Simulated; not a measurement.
**Run report: BaH$_{2}$, field-gradient calculation**

BaH$_{2}$ (Pnma, 12 atoms in the cell), computed with DFT, PBE, plane waves, PAW, no spin polarisation.

The structure derives from an entry of the Crystallography Open Database.

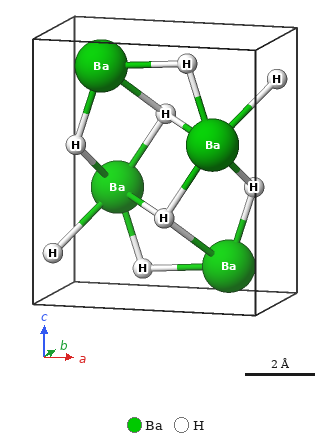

Figure 1. The structure (ball-and-stick view of the cell of the calculation, seen slightly off an axis).

## The input
```yaml
crystal:
  lattice:
    - [6.792, 0.0, 0.0]
    - [0.0, 4.168, 0.0]
    - [0.0, 0.0, 7.858]
  atoms:
    - { symbol: Ba, position: [0.26029, 0.25, 0.88863] }
    - { symbol: Ba, position: [0.23971, 0.75, 0.38863] }
    - { symbol: Ba, position: [0.76029, 0.25, 0.61137] }
    - { symbol: Ba, position: [0.73971, 0.75, 0.11137] }
    - { symbol: H, position: [0.043, 0.25, 0.174] }
    - { symbol: H, position: [0.457, 0.75, 0.674] }
    - { symbol: H, position: [0.543, 0.25, 0.326] }
    - { symbol: H, position: [0.957, 0.75, 0.826] }
    - { symbol: H, position: [0.646, 0.25, 0.9135] }
    - { symbol: H, position: [0.854, 0.75, 0.4135] }
    - { symbol: H, position: [0.146, 0.25, 0.5865] }
    - { symbol: H, position: [0.354, 0.75, 0.0865] }
kpoints:
  mp_grid: { grid: [4, 7, 4] }
scf:
  occupations: { method: fermi_dirac, width: 0.02 }
  algorithm: density_mixing
hamiltonian:
  xc: pbe
  pseudopotentials: { kind: paw, frozen_core: stored }
output:
  forces: true
  stress: true
  populations: true
  efg: { quadrupole_moments_barn: { Ba: 0.236, H: 0.00285783 } }
basis:
  ecutwfc: "350 eV"
```

Hardware: 1 thread of AMD EPYC (Zen 5), 64 GiB of memory available, shared host.

Launched with:
```bash
dft run input.yaml --threads 1 --pin off --max-ram 3072MiB --backend cpu --events-out ev --progress --plain --runs-dir out
```

## What the program printed
```
Warning: basis.ecutwfc = 350 eV is below the records' recommended 420 eV, and the density's cutoff is lower with it unless basis.ecutrho_ratio is high enough to keep the records' density cutoff: compare with a run at a higher cutoff
Ba: output.efg is read without spin–orbit coupling, which moves field gradients at and beside such atoms by some per cent and up to a factor of two; PAW files take it under magnetization.noncollinear and magnetization.spin_orbit
Engine: dft, x86_64-unknown-linux-gnu
Pseudopotentials: kind: paw
Pseudopotential: Ba, paw, valence charge 10, recommended cutoff 420 eV (normal), Ba.paw
Pseudopotential: H, paw, valence charge 1, recommended cutoff 420 eV (normal), H.paw
Functional definition: PBE
  parameter kappa = 0.804
  parameter beta = 0.06672455060314922
  exchange = pbe_x(kappa = kappa, mu = beta*pi^2/3)
  correlation = pbe_c(beta = beta)
Crystal: 12 atoms, lattice volume = 222.453 Å³
Basis set: ecut = 350 eV, 3311 PW (Γ), exchange–correlation on 90×54×96 points (8 copies of the dense FFT grid, shifted against one another)
Bands: 36, of which v1, the nominal top of the filled ones, is band 24 counted from 1 (23 counted from 0)
Symmetry: 8 space group operations
Space group: Pnma (ITA 62), of the structure as read, at distance tolerance 6.1e-5 Å
k-points: 36 of 112
Non-local potential: Ba, projectors of the file, l = 0: 3, l = 1: 2, l = 2: 2, l = 3: 2
Non-local potential: H, projectors of the file, l = 0: 2, l = 1: 1
PAW form: soft (Blöchl's): semilocal exchange-correlation on the pseudo side does not see the compensation charge
PAW one-centre angular grid: Ba, 194 points (default); XC on 64 Gauss nodes
PAW one-centre angular grid: H, 110 points (default); XC on 64 Gauss nodes
Initial density: superposition of atomic densities (neutral atoms: chi_scale 0, normalization atom), corrected by the library's trained network
Initial wavefunctions: pseudopotential atomic-orbital guess
Functional: x = pbe(κ = 0.804, μ = 0.2195149727645171), c = pbe(β = 0.06672455060314922)
SCF iter   1: F=—  HF=-23931.100285 eV  |F-HF|=—  |Δ(HF+E_count)|=         —  Δρ=1.42e-3  dr2=1.72e-3  ethr=1.77e-3  ⟨swp⟩=11.0  Hψ=8091  notcnv=0  defer=4
preconditioner: auto → Resta (q_TF=auto, 2.113 Å⁻¹)  ε∞=2.7  [insulator: Δε(μ)=2.979 eV  Ē_g=11.937 eV  σ=0.020 eV  W_gap=1.00  n_scr=38 (ndim 8)  ℏωp=15.7 eV  f_vac=0.000  D(μ)=0.00/eV (n_scr^D=0)  ε∞_Penn≈2.7]
SCF iter   2: F=—  HF=-23931.104390 eV  |F-HF|=—  |Δ(HF+E_count)|=   4.10e-3  Δρ=7.86e-4  dr2=5.49e-4  ethr=3.59e-6  ⟨swp⟩=2.2  Hψ=2612  notcnv=0  defer=217
SCF iter   3: F=—  HF=-23931.106141 eV  |F-HF|=—  |Δ(HF+E_count)|=   1.75e-3  Δρ=9.01e-5  dr2=2.72e-5  ethr=1.14e-6  ⟨swp⟩=2.0  Hψ=2012  notcnv=0  defer=217
SCF iter   4: F=—  HF=-23931.106135 eV  |F-HF|=—  |Δ(HF+E_count)|=   6.21e-6  Δρ=3.86e-5  dr2=4.29e-6  ethr=5.66e-8  ⟨swp⟩=2.9  Hψ=1914  notcnv=0  defer=217
SCF iter   5: F=—  HF=-23931.106138 eV  |F-HF|=—  |Δ(HF+E_count)|=   2.96e-6  Δρ=6.90e-6  dr2=1.18e-7  ethr=8.93e-9  ⟨swp⟩=2.0  Hψ=1798  notcnv=0  defer=217
SCF iter   6: F=-23931.106138 eV  HF=-23931.106138 eV  |F-HF|=7.17e-10  |Δ(HF+E_count)|=   7.76e-8  Δρ=2.03e-6  dr2=8.83e-9  ethr=2.08e-10  ⟨swp⟩=10.0  Hψ=6185  notcnv=0
SCF 1 converged in 6 iterations: F = -23931.106138 eV  dr2 = 8.83e-9
  greatest PAW one-centre occupation: 0.955 electrons in one spin orbital (limit 2), on the Ba atom at site 3 (counted from 0), in its partial waves of l = 0
SCF converged after 6 iterations
Free energy (F): -23931.106138 eV
Harris-Foulkes:  -23931.106138 eV  (|F-HF|=7.17e-10)
Internal energy: -23931.106138 eV  (E = F + TS)
E sigma→0 (E₀):  -23931.106138 eV
Fermi energy:    6.142620 eV
--- Per-component energies (eV) ---
  E_band       = -266.584547
  E_kinetic    = 780.657710
  E_local      = -1286.435841  (includes V_loc(G=0)·N_el)
  E_nonlocal   = 238.000940
  E_hartree    = 393.156808
  E_xc         = -746.090608
  E_vxc        = -637.634923  (∫ρ·V_xc dr)
  E_paw        = -20906.720518  (= ΣΔE_a)
  E_vpaw       = -147.472019  (= ΣTr[D̂ρ^β])
  E_aug_tail   = -0.014104  (compensation charges beyond the density's cutoff)
  E_ewald      = -2403.660525
  E_smearing   = -0.000000  (= −TS)
  E_closure    = -0.000000  (closes the sum)
  Σ components = -23931.106138   (vs F -23931.106138, Δ=0.00e0)
--- Forces (eV/Å), atoms counted from 1 ---
  atom   1  Ba     0.03449829    -0.00000000     0.12934755
  atom   2  Ba    -0.03449829     0.00000000     0.12934755
  atom   3  Ba     0.03449829    -0.00000000    -0.12934755
  atom   4  Ba    -0.03449829     0.00000000    -0.12934755
  atom   5  H     -0.14221101    -0.00000000     0.10786825
  atom   6  H      0.14221101    -0.00000000     0.10786825
  atom   7  H     -0.14221101     0.00000000    -0.10786825
  atom   8  H      0.14221101     0.00000000    -0.10786825
  atom   9  H     -0.05526811    -0.00000000     0.31005718
  atom  10  H      0.05526811     0.00000000     0.31005718
  atom  11  H     -0.05526811    -0.00000000    -0.31005718
  atom  12  H      0.05526811     0.00000000    -0.31005718
  max |Σ_I F_I| component: 2.08e-17 eV/Å
--- Stress (GPa, compression-positive) ---
        0.462439       0.000000      -0.000000
        0.000000      -0.543937      -0.000000
       -0.000000      -0.000000       0.793078
  P = ⅓ Tr σ = 0.2372 GPa (2.372 kbar)
--- PAW observables at the nuclei: V_zz in 10²¹ V/m², potentials from the cell's mean, atoms counted from 1 ---
  atom   1  Ba V_zz =    -6.988050   η = 0.0770   by run symmetry: allowed   C_q = -39.8770 MHz
            electrostatic potential = -9620.745451 V   contact ρ = none
  atom   2  Ba V_zz =    -6.988050   η = 0.0770   by run symmetry: allowed   C_q = -39.8770 MHz
            electrostatic potential = -9620.745451 V   contact ρ = none
  atom   3  Ba V_zz =    -6.988050   η = 0.0770   by run symmetry: allowed   C_q = -39.8770 MHz
            electrostatic potential = -9620.745451 V   contact ρ = none
  atom   4  Ba V_zz =    -6.988050   η = 0.0770   by run symmetry: allowed   C_q = -39.8770 MHz
            electrostatic potential = -9620.745451 V   contact ρ = none
  atom   5  H  V_zz =    +0.019482   η = 0.4388   by run symmetry: allowed   C_q = +0.0013 MHz
            electrostatic potential = -43.529221 V   contact ρ = none
  atom   6  H  V_zz =    +0.019482   η = 0.4388   by run symmetry: allowed   C_q = +0.0013 MHz
            electrostatic potential = -43.529221 V   contact ρ = none
  atom   7  H  V_zz =    +0.019482   η = 0.4388   by run symmetry: allowed   C_q = +0.0013 MHz
            electrostatic potential = -43.529221 V   contact ρ = none
  atom   8  H  V_zz =    +0.019482   η = 0.4388   by run symmetry: allowed   C_q = +0.0013 MHz
            electrostatic potential = -43.529221 V   contact ρ = none
  atom   9  H  V_zz =    +0.099216   η = 0.3220   by run symmetry: allowed   C_q = +0.0069 MHz
            electrostatic potential = -43.949794 V   contact ρ = none
  atom  10  H  V_zz =    +0.099216   η = 0.3220   by run symmetry: allowed   C_q = +0.0069 MHz
            electrostatic potential = -43.949794 V   contact ρ = none
  atom  11  H  V_zz =    +0.099216   η = 0.3220   by run symmetry: allowed   C_q = +0.0069 MHz
            electrostatic potential = -43.949794 V   contact ρ = none
  atom  12  H  V_zz =    +0.099216   η = 0.3220   by run symmetry: allowed   C_q = +0.0069 MHz
            electrostatic potential = -43.949794 V   contact ρ = none
--- Band table (eV; the first three rows and the last of 36) ---
  k-point 0: bands = ["-21.2991", "-21.2223", "-21.2152", "-21.2050", "-7.0407", "-6.8268", "-6.7291", "-6.5552", "-6.5118", "-6.3636", "-6.3426", "-6.2250", "-6.2006", "-6.1877", "-6.1649", "-6.1515", "1.5753", "3.0897", "3.7363", "3.8255", "3.9720", "4.1164", "4.5336", "4.6424", "8.2790", "8.5902", "8.8595", "9.1726", "9.4037", "9.4612", "9.5543", "9.7056", "10.1404", "10.1539", "10.2983", "10.5892"]
  k-point 1: bands = ["-21.2908", "-21.2421", "-21.2052", "-21.2036", "-6.9981", "-6.7578", "-6.7147", "-6.6579", "-6.4180", "-6.3738", "-6.3470", "-6.2540", "-6.2538", "-6.1953", "-6.1815", "-6.1748", "1.8226", "3.2212", "3.2751", "3.9245", "4.0446", "4.1745", "4.4707", "4.5768", "8.0262", "8.4803", "8.6719", "8.7663", "9.2786", "9.6209", "9.6857", "9.9163", "10.1000", "10.4513", "10.5017", "10.7382"]
  k-point 2: bands = ["-21.2690", "-21.2690", "-21.2019", "-21.2019", "-6.8804", "-6.8804", "-6.5904", "-6.5904", "-6.4718", "-6.4718", "-6.3043", "-6.3043", "-6.2450", "-6.2450", "-6.1848", "-6.1848", "2.4586", "2.4586", "3.6813", "3.6813", "4.1926", "4.1926", "4.4307", "4.4307", "8.0678", "8.0678", "8.4768", "8.4768", "9.5971", "9.5971", "9.9683", "9.9683", "10.3200", "10.3200", "10.5215", "10.5215"]
  k-point 35: bands = ["-21.2050", "-21.2050", "-21.2020", "-21.2020", "-6.9147", "-6.9147", "-6.9119", "-6.9119", "-6.4678", "-6.4678", "-6.4653", "-6.4653", "-6.2989", "-6.2989", "-6.2825", "-6.2825", "3.3331", "3.3331", "3.3727", "3.3727", "4.0727", "4.0727", "4.1067", "4.1067", "8.2090", "8.2090", "8.2555", "8.2555", "9.4411", "9.4411", "9.5897", "9.5897", "10.6145", "10.6145", "10.6964", "10.6964"]
--- Löwdin populations: 12 sites ---
  site symbol       q [e]
     0     Ba      8.4538
     1     Ba      8.4538
     2     Ba      8.4538
     3     Ba      8.4538
     4      H      1.6419
     5      H      1.6419
     6      H      1.6419
     7      H      1.6419
     8      H      1.6745
     9      H      1.6745
    10      H      1.6745
    11      H      1.6745
  spilling = 0.019144 (of n_electrons = 48.000000)
```

## File populations.tsv
```
# site	symbol	l	j	q
# orbitals = lowdin
# n_electrons = 48.000000
# spilling = 0.019144
0	Ba	0_5S	-	1.966035
0	Ba	0_6S	-	0.501785
0	Ba	1_5P	-	5.986003
1	Ba	0_5S	-	1.966035
1	Ba	0_6S	-	0.501785
1	Ba	1_5P	-	5.986003
2	Ba	0_5S	-	1.966035
2	Ba	0_6S	-	0.501785
2	Ba	1_5P	-	5.986003
3	Ba	0_5S	-	1.966035
3	Ba	0_6S	-	0.501785
3	Ba	1_5P	-	5.986003
4	H	0_1S	-	1.641902
5	H	0_1S	-	1.641902
6	H	0_1S	-	1.641902
7	H	0_1S	-	1.641902
8	H	0_1S	-	1.674549
9	H	0_1S	-	1.674549
10	H	0_1S	-	1.674549
11	H	0_1S	-	1.674549
```

## Results in brief

```tsv
quantity	value
outcome	converged
space group (tolerance 0.01 Å)	Pnma (62)
electrons treated	48
free energy	−23931.1061 eV
Fermi energy	6.143 eV
gap on the k-point mesh	2.98 eV
pressure	0.24 GPa
field gradient V_zz (10²¹ V/m²)	Ba −6.99, Ba −6.99, Ba −6.99, Ba −6.99, H 0.0195, H 0.0195, H 0.0195, H 0.0195 (the first 8 of 12 sites)
largest force (length of the vector), held atoms and coordinates included	0.315 eV/Å
wall time	4.9 s
peak memory	0.53 GiB
```

## Notes

Settings chosen away from the usual ones: scf.algorithm = "density_mixing", basis.ecutwfc = "350 eV". These settings are looser than, or depart from, a standard set-up, so the numbers are not reference values for this system. Warnings of the run: the cutoff is below the recommended one; the field gradients leave out spin–orbit coupling.
